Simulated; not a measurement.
**Run report: Au, single-point calculation**

Au (2 atoms in the cell), computed with DFT, PBEsol, plane waves, PAW, no spin polarisation.

The structure derives from an entry of the Crystallography Open Database. Figures and captions count atoms from 1; the log counts them from 0 in places.

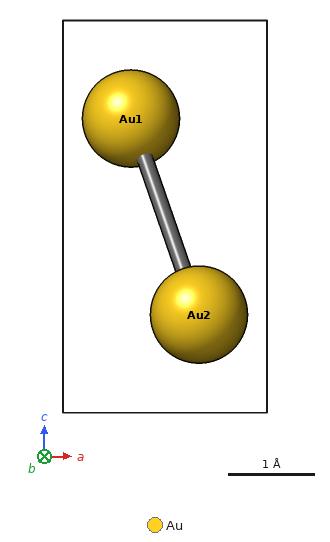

Figure 1. The input geometry (ball-and-stick view of the cell of the calculation, along the b axis; atoms are numbered from 1 in the order of the input). Near neighbours in the crystal (not all of them lie inside the picture): Au has 12 Au at 2.74 to 2.78 Å.

## The input
```yaml
crystal:
  lattice:
    - [2.7416053722, 0.0, 0.0]
    - [-1.3708026861, 2.3742998995, 0.0]
    - [0.0, 0.0, 4.5642323777]
  atoms:
    - { symbol: Au, position: [0.3333333333, 0.6666666667, 0.75] }
    - { symbol: Au, position: [0.6666666667, 0.3333333333, 0.25] }
basis:
  ecutwfc: 420
  ecutrho_ratio: 6
kpoints:
  mp_grid: { grid: [18, 18, 10] }
hamiltonian:
  xc: pbesol
scf:
  occupations: { method: fermi_dirac, width: 0.15 }
output:
  forces: true
  eigenvalues: true
  stress: true
```

Run on 1 thread of Intel Xeon @ 2.50GHz (Skylake/Cascade Lake), 32 GiB of memory available, shared host.

Launch command:
```bash
dft run input.yaml --threads 1 --pin off --max-ram 3072MiB --backend cpu --events-out ev --progress --plain --runs-dir out
```

## What the program printed
```
Engine: dft, x86_64-unknown-linux-gnu
Pseudopotentials: kind: paw
Pseudopotential: Au, paw, valence charge 19, recommended cutoff 420 eV (normal), Au.paw
Functional definition: PBEsol
  exchange = pbesol_x
  correlation = pbesol_c
Crystal: 2 atoms, lattice volume = 29.710 Å³
Basis set: ecut = 420 eV, 573 PW (Γ), exchange–correlation on 48×48×80 points (8 copies of the dense FFT grid, shifted against one another)
Bands: 23, of which v1, the nominal top of the filled ones, is band 19 counted from 1 (18 counted from 0)
Symmetry: 24 space group operations
Space group: P63/mmc (ITA 194), of the structure as read, at distance tolerance 3.1e-5 Å
k-points: 222 of 3240
Non-local potential: Au, projectors of the file, l = 0: 3, l = 1: 2, l = 2: 2, l = 3: 1
PAW form: soft (Blöchl's): semilocal exchange-correlation on the pseudo side does not see the compensation charge
PAW frozen core: Au, regenerated for the run's functional, and the local potential with it (the file was generated under x = pbe(κ = 0.804, μ = 0.2195149727645171), c = pbe(β = 0.06672455060314922))
PAW one-centre angular grid: Au, 590 points (default); XC on 64 Gauss nodes
Initial density: superposition of atomic densities (neutral atoms: chi_scale 0, normalization atom), corrected by the library's trained network
Initial wavefunctions: pseudopotential atomic-orbital guess
Functional: x = pbesol(κ = 0.804, μ = 0.12345679012345678), c = pbesol(β = 0.046)
SCF iter   1: F=—  HF=-26013.801291 eV  |F-HF|=—  |Δ(HF+E_count)|=         —  Δρ=8.23e-3  dr2=1.77e-2  ethr=1.77e-3  ⟨swp⟩=4.3  Hψ=18789  notcnv=0
preconditioner: auto → Kerker (q_TF=auto, 2.843 Å⁻¹)  [metal: Δε(μ)=0.023 eV  Ē_g=12.350 eV  σ=0.150 eV  W_gap=0.04  n_scr=10 (ndim 8)  ℏωp=32.0 eV  f_vac=0.000  D(μ)=0.59/eV (n_scr^D=2)]
SCF iter   2: F=—  HF=-26013.797467 eV  |F-HF|=—  |Δ(HF+E_count)|=   3.82e-3  Δρ=3.76e-3  dr2=3.44e-3  ethr=4.65e-5  ⟨swp⟩=2.0  Hψ=9216  notcnv=0
SCF iter   3: F=—  HF=-26013.796497 eV  |F-HF|=—  |Δ(HF+E_count)|=   9.70e-4  Δρ=7.45e-4  dr2=7.43e-5  ethr=9.04e-6  ⟨swp⟩=2.0  Hψ=7243  notcnv=0
SCF iter   4: F=—  HF=-26013.796528 eV  |F-HF|=—  |Δ(HF+E_count)|=   3.09e-5  Δρ=1.16e-4  dr2=1.93e-6  ethr=1.95e-7  ⟨swp⟩=2.5  Hψ=8514  notcnv=0
SCF iter   5: F=—  HF=-26013.796528 eV  |F-HF|=—  |Δ(HF+E_count)|=   3.07e-7  Δρ=2.36e-5  dr2=1.66e-7  ethr=5.08e-9  ⟨swp⟩=2.5  Hψ=8971  notcnv=0
SCF iter   6: F=-26013.796528 eV  HF=-26013.796528 eV  |F-HF|=9.90e-10  |Δ(HF+E_count)|=   1.78e-8  Δρ=4.45e-6  dr2=4.67e-9  ethr=2.63e-10  ⟨swp⟩=4.2  Hψ=17177  notcnv=0
SCF 1 converged in 6 iterations: F = -26013.796528 eV  dr2 = 4.67e-9
  greatest PAW one-centre occupation: 1.001 electrons in one spin orbital (limit 2), on the Au atom at site 1 (counted from 0), in its partial waves of l = 0
SCF converged after 6 iterations
Free energy (F): -26013.796528 eV
Harris-Foulkes:  -26013.796528 eV  (|F-HF|=9.90e-10)
Internal energy: -26013.754222 eV  (E = F + TS)
E sigma→0 (E₀):  -26013.775375 eV
Entropy (-TS):   -0.042306 eV (-21.153 meV/atom)
Fermi energy:    24.550831 eV
--- Per-component energies (eV) ---
  E_band       = -289.724019
  E_kinetic    = 1217.335758
  E_local      = -3001.259197  (includes V_loc(G=0)·N_el)
  E_nonlocal   = 154.855703
  E_hartree    = 1310.368209
  E_xc         = -456.956540
  E_vxc        = -554.291479  (∫ρ·V_xc dr)
  E_paw        = -19131.604833  (= ΣΔE_a)
  E_vpaw       = -727.100640  (= ΣTr[D̂ρ^β])
  E_aug_tail   = 0.000427  (compensation charges beyond the density's cutoff)
  E_ewald      = -6107.112707
  E_core_change = 0.618958  (= ΣΔE_core)
  E_smearing   = -0.042306  (= −TS)
  E_closure    = -0.000000  (closes the sum)
  Σ components = -26013.796528   (vs F -26013.796528, Δ=0.00e0)
--- Forces (eV/Å), atoms counted from 1 ---
  atom   1  Au     0.00000000     0.00000000     0.00000000
  atom   2  Au    -0.00000000    -0.00000000     0.00000000
  max |Σ_I F_I| component: 0.00e0 eV/Å
--- Stress (GPa, compression-positive) ---
       35.016679      -0.000000       0.000000
       -0.000000      35.016679       0.000000
        0.000000       0.000000      35.010820
  P = ⅓ Tr σ = 35.0147 GPa (350.147 kbar)
--- Band table (eV; the first three rows and the last of 222) ---
  k-point 0: bands = ["-81.4831", "-81.4611", "-33.0862", "-32.7800", "-32.7800", "-32.7302", "-32.7302", "-32.7302", "13.0587", "15.7496", "18.8646", "19.1527", "19.1527", "19.5741", "19.5741", "20.3935", "20.3935", "22.1992", "22.1992", "22.6772", "28.0964", "38.7671", "40.2432"]
  k-point 1: bands = ["-81.4826", "-81.4617", "-33.0777", "-32.7788", "-32.7788", "-32.7391", "-32.7314", "-32.7314", "13.1552", "15.7508", "18.8352", "19.1241", "19.1241", "19.5394", "19.5394", "20.4800", "20.4800", "22.1610", "22.1864", "22.1864", "28.7782", "38.5326", "40.5561"]
  k-point 2: bands = ["-81.4810", "-81.4632", "-33.0528", "-32.7753", "-32.7753", "-32.7648", "-32.7349", "-32.7349", "13.4375", "15.7382", "18.7582", "19.0681", "19.0681", "19.4462", "19.4462", "20.7039", "20.7039", "21.0936", "22.1384", "22.1384", "30.3506", "38.1608", "40.4919"]
  k-point 221: bands = ["-81.4521", "-81.4521", "-33.0311", "-33.0311", "-32.9721", "-32.9721", "-32.8072", "-32.8072", "17.3936", "17.3936", "18.1293", "18.1293", "19.0457", "19.0457", "20.2347", "20.2347", "22.2590", "22.2590", "29.4922", "29.4922", "29.6235", "29.6235", "31.7672"]
```

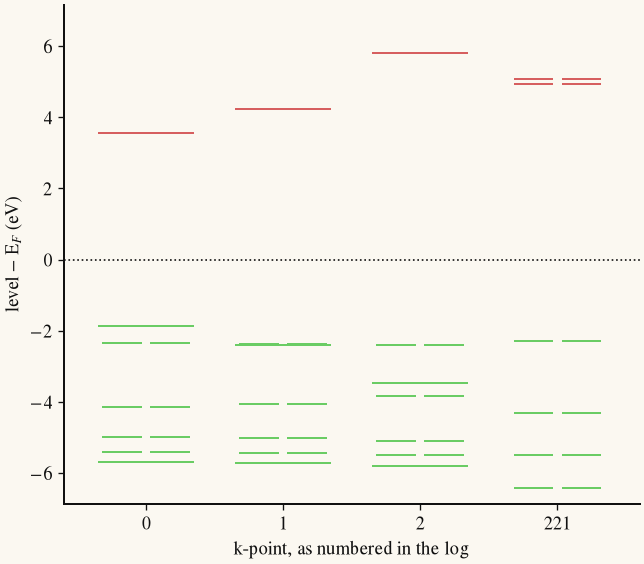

Figure 2. Kohn–Sham levels near the Fermi level (dotted) at the few k-points that the log prints; levels within 0.02 eV of each other stand side by side. The system is metallic on the full mesh.

## Results in brief

- outcome: converged
- space group (tolerance 0.01 Å): P6₃/mmc (194)
- electrons treated: 38
- free energy: −26013.7965 eV
- Fermi energy: 24.551 eV
- gap on the k-point mesh: none (metallic)
- pressure: 35.01 GPa
- largest force (length of the vector): under 0.001 eV/Å
- wall time: 5.7 s
- peak memory: 0.46 GiB

## Remarks

Settings chosen away from the usual ones: basis.ecutrho_ratio set to 6. Results for this metal are sensitive to the k-point mesh. Spin–orbit coupling is left out, which matters for Au. The cell is under a pressure of 35 GPa at this level, so it is not at its equilibrium volume.
